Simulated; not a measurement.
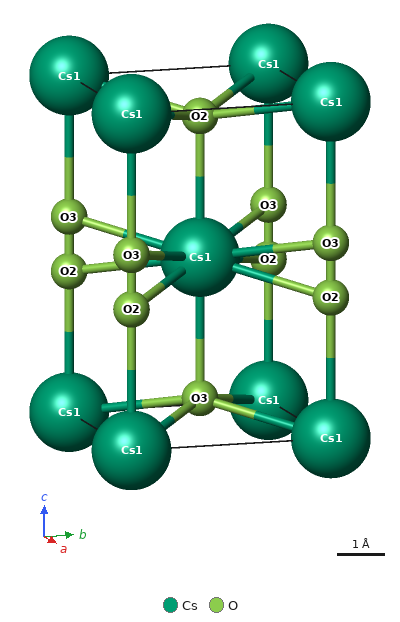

Figure 1. The input geometry (ball-and-stick view of the cell 2 times as large as that of the calculation, set on its symmetry axes, seen slightly off an axis; atoms are numbered from 1 in the order of the input). Near neighbours in the crystal (not all of them lie inside the picture): Cs has 10 O at 3.08 to 3.22 Å; O has 5 Cs at 3.08 to 3.22 Å and 1 O at 1.19 Å.

## CsO$_{2}$: single-point calculation

The run: single-point calculation of CsO$_{2}$ (I4/mmm, 3 atoms in the cell). Method and program: DFT PBE, scalar-relativistic, plane waves, PAW, no spin polarisation.

The structure derives from an entry of the Crystallography Open Database. Figures and captions count atoms from 1; the log counts them from 0 in places.

**The input**
```yaml
crystal:
  lattice:
    - [4.477, 0.0, 0.0]
    - [0.0, 4.477, 0.0]
    - [-2.2385, -2.2385, 3.675]
  atoms:
    - { symbol: Cs, position: [0.0, 0.0, 0.0] }
    - { symbol: O, position: [0.4189, 0.4189, 0.8378] }
    - { symbol: O, position: [0.5811, 0.5811, 0.1622] }
basis:
  ecutwfc: 420
  fft_grid_basis: typed
kpoints:
  mp_grid: { grid: [8, 8, 8] }
hamiltonian:
  xc: pbe
  pseudopotentials: { kind: paw }
scf:
  occupations: { method: gaussian, width: 0.05 }
output:
  forces: true
  stress: true
  eigenvalues: true
  bader: true
  write_density: true
  volumetric_format: npy
  elf: true
```

Command:
```bash
dft run input.yaml --threads 1 --pin off --max-ram 2560MiB --backend cpu --events-out ev --progress --plain --runs-dir out
```

**Log**
```
Engine: dft, aarch64-unknown-linux-gnu
Pseudopotentials: kind: paw
Pseudopotential: Cs, paw, valence charge 9, recommended cutoff 420 eV (normal), Cs.paw
Pseudopotential: O, paw, valence charge 6, recommended cutoff 420 eV (normal), O.paw
Functional definition: PBE
  parameter kappa = 0.804
  parameter beta = 0.06672455060314922
  exchange = pbe_x(kappa = kappa, mu = beta*pi^2/3)
  correlation = pbe_c(beta = beta)
Crystal: 3 atoms, lattice volume = 73.660 Å³
Basis set: ecut = 420 eV, 1461 PW (Γ), exchange–correlation on 60×60×72 points (8 copies of the dense FFT grid, shifted against one another)
Bands: 15, of which v1, the nominal top of the filled ones, is band 11 counted from 1 (10 counted from 0)
Symmetry: 16 space group operations
Space group: I4/mmm (ITA 139), of the structure as read, at distance tolerance 4.2e-5 Å
k-points: 59 of 512
Non-local potential: Cs, projectors of the file, l = 0: 3, l = 1: 2, l = 2: 2, l = 3: 2
Non-local potential: O, projectors of the file, l = 0: 2, l = 1: 2, l = 2: 1
PAW form: soft (Blöchl's): semilocal exchange-correlation on the pseudo side does not see the compensation charge
PAW one-centre angular grid: Cs, 194 points (default); XC on 64 Gauss nodes
PAW one-centre angular grid: O, 110 points (default); XC on 64 Gauss nodes
Initial density: superposition of atomic densities (neutral atoms: chi_scale 0, normalization atom), corrected by the library's trained network
Initial wavefunctions: pseudopotential atomic-orbital guess
Functional: x = pbe(κ = 0.804, μ = 0.2195149727645171), c = pbe(β = 0.06672455060314922)
SCF iter   1: F=—  HF=-6802.508634 eV  |F-HF|=—  |Δ(HF+E_count)|=         —  Δρ=4.94e-3  dr2=2.92e-2  ethr=1.77e-3  ⟨swp⟩=6.4  Hψ=5541  notcnv=0
preconditioner: auto → LDOS  [metal: Δε(μ)=0.006 eV  Ē_g=11.936 eV  σ=0.050 eV  W_gap=0.07  n_scr=14 (ndim 8)  ℏωp=17.8 eV  f_vac=0.105  D(μ)=10.31/eV (n_scr^D=152)  β→1.0]
SCF iter   2: F=—  HF=-6802.501931 eV  |F-HF|=—  |Δ(HF+E_count)|=   6.70e-3  Δρ=2.86e-3  dr2=8.55e-3  ethr=1.39e-4  ⟨swp⟩=2.7  Hψ=1983  notcnv=0
SCF iter   3: F=—  HF=-6802.501713 eV  |F-HF|=—  |Δ(HF+E_count)|=   2.18e-4  Δρ=1.14e-3  dr2=1.27e-3  ethr=4.07e-5  ⟨swp⟩=3.0  Hψ=1650  notcnv=0
SCF iter   4: F=—  HF=-6802.501545 eV  |F-HF|=—  |Δ(HF+E_count)|=   1.67e-4  Δρ=1.90e-4  dr2=2.47e-5  ethr=6.05e-6  ⟨swp⟩=2.5  Hψ=1392  notcnv=0
SCF iter   5: F=—  HF=-6802.501536 eV  |F-HF|=—  |Δ(HF+E_count)|=   9.42e-6  Δρ=4.09e-5  dr2=9.86e-7  ethr=1.18e-7  ⟨swp⟩=2.0  Hψ=1444  notcnv=0
SCF iter   6: F=-6802.501536 eV  HF=-6802.501536 eV  |F-HF|=1.50e-8  |Δ(HF+E_count)|=   2.27e-7  Δρ=8.57e-6  dr2=3.44e-8  ethr=4.76e-10  ⟨swp⟩=7.1  Hψ=4788  notcnv=0
SCF 1 converged in 6 iterations: F = -6802.501536 eV  dr2 = 3.44e-8
  greatest PAW one-centre occupation: 0.924 electrons in one spin orbital (limit 2), on the Cs atom at site 0 (counted from 0), in its partial waves of l = 0
SCF converged after 6 iterations
Free energy (F): -6802.501536 eV
Harris-Foulkes:  -6802.501536 eV  (|F-HF|=1.50e-8)
Internal energy: -6802.487942 eV  (E = F + TS)
E sigma→0 (E₀):  -6802.494739 eV
Entropy (-TS):   -0.013594 eV (-4.531 meV/atom)
Fermi energy:    4.855709 eV
--- Per-component energies (eV) ---
  E_band       = -118.224768
  E_kinetic    = 494.203888
  E_local      = -1303.352941  (includes V_loc(G=0)·N_el)
  E_nonlocal   = 128.395345
  E_hartree    = 483.832679
  E_xc         = -320.731917
  E_vxc        = -313.086930  (∫ρ·V_xc dr)
  E_paw        = -5382.809650  (= ΣΔE_a)
  E_vpaw       = -92.052919  (= ΣTr[D̂ρ^β])
  E_aug_tail   = 0.004905  (compensation charges beyond the density's cutoff)
  E_ewald      = -902.030251
  E_smearing   = -0.013594  (= −TS)
  E_closure    = -0.000000  (closes the sum)
  Σ components = -6802.501536   (vs F -6802.501536, Δ=0.00e0)
--- Forces (eV/Å), atoms counted from 1 ---
  atom   1  Cs     0.00000000     0.00000000     0.00000000
  atom   2  O      0.00000000     0.00000000    -9.20561003
  atom   3  O      0.00000000     0.00000000     9.20561003
  max |Σ_I F_I| component: 0.00e0 eV/Å
--- Stress (GPa, compression-positive) ---
       -0.208104       0.000000       0.000000
        0.000000      -0.208104       0.000000
        0.000000       0.000000      22.433161
  P = ⅓ Tr σ = 7.3390 GPa (73.390 kbar)
--- Band table (eV; the first three rows and the last of 59) ---
  k-point 0: bands = ["-21.9998", "-16.7870", "-9.0535", "-3.7612", "-3.7612", "-3.3813", "-2.9107", "-1.9344", "-1.9344", "4.5131", "4.5131", "7.7750", "9.0711", "10.7410", "11.1798"]
  k-point 1: bands = ["-21.9978", "-16.7844", "-9.0572", "-3.8336", "-3.7990", "-3.7990", "-2.4210", "-1.9147", "-1.9147", "4.5973", "4.5973", "7.9055", "8.8135", "10.4323", "11.2553"]
  k-point 2: bands = ["-21.9934", "-16.7760", "-9.1037", "-4.0813", "-3.8879", "-3.8879", "-2.1239", "-1.8654", "-1.8654", "4.7811", "4.7811", "8.3450", "8.3484", "10.1647", "11.5713"]
  k-point 58: bands = ["-21.9813", "-16.7416", "-9.0749", "-4.4058", "-4.4058", "-4.0271", "-2.1074", "-1.6555", "-1.6555", "4.5228", "4.5228", "9.9423", "9.9423", "10.3129", "10.8014"]
--- Bader charges: 3 sites ---
  site symbol  charge [e]  shift [e]
     0     Cs      0.8463     0.0000
     1      O     -0.4232     0.0000
     2      O     -0.4232     0.0000
  estimated error of the sums over rays = 6.6e-5 e
```

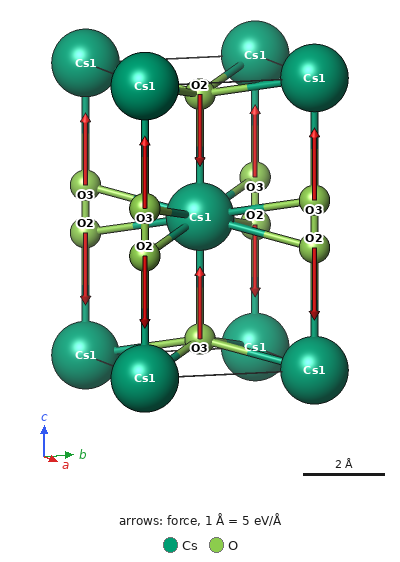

Figure 2. Forces on the atoms as red arrows (ball-and-stick view of the cell 2 times as large as that of the calculation, set on its symmetry axes, seen slightly off an axis; atoms are numbered from 1 in the order of the input). The largest act on O2, O3 (9.21 eV/Å). The geometry is not a stationary point of this energy.

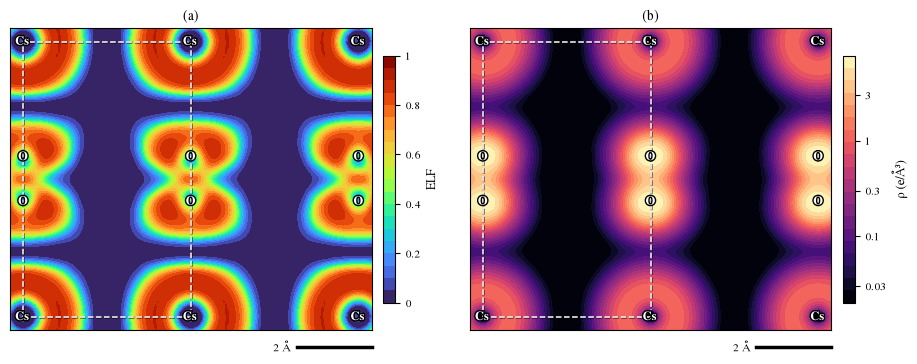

Figure 3. (a) ELF; (b) valence pseudo-density on the (010) plane of the conventional cell. The section cuts through Cs and O sites. Cs–O (3.08 Å): ρ is about 0.11 e/Å³ halfway, with its minimum of 0.08 e/Å³ about 1.7 Å from Cs; the ELF is about 0.15 at the midpoint and 0 at its lowest between the atoms; a polar contact without a shared pair, in a metal. Away from the nuclei the density in this plane falls to 0.006 e/Å³ at its lowest. The strong features right at Cs lie inside the PAW spheres (semicore, d or f shells) and say nothing about bonding. The fields are those of the smooth PAW valence density.

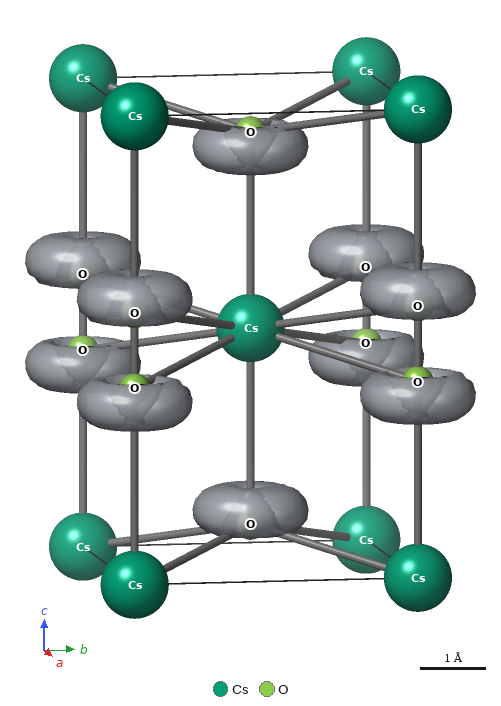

Figure 4. Isosurface of the electron localisation function at 0.8 (grey), seen slightly off an axis. Only the valence region is drawn (cores and ρ < 0.01 e/Å³ removed). Sticks mark near contacts. The outline is the cell set on symmetry axes. Values along the shortest contacts: O–O (1.19 Å): the ELF peaks at about 0.80 between the atoms (inside overlapping PAW spheres, so only a guide) (a covalent bond). Cs–O (3.08 Å): the ELF is about 0.15 at the midpoint and 0 at its lowest between the atoms (no shared pair; the contact is polar).

**Results in brief**

```json
{"quantity": "outcome", "value": "converged"}
{"quantity": "space group (tolerance 0.01 Å)", "value": "I4/mmm (139)"}
{"quantity": "electrons treated", "value": "21"}
{"quantity": "free energy", "value": "−6802.5015 eV"}
{"quantity": "Fermi energy", "value": "4.856 eV"}
{"quantity": "gap on the k-point mesh", "value": "none (metallic)"}
{"quantity": "pressure", "value": "7.34 GPa"}
{"quantity": "largest force (length of the vector)", "value": "9.206 eV/Å"}
{"quantity": "hardware", "value": "1 thread of Arm Neoverse N1, 98 GiB of memory available, shared host"}
{"quantity": "wall time", "value": "37 s"}
{"quantity": "peak memory", "value": "0.35 GiB"}
```

The cell holds an odd number of electrons but the run has no spin polarisation, so it comes out as a metal.
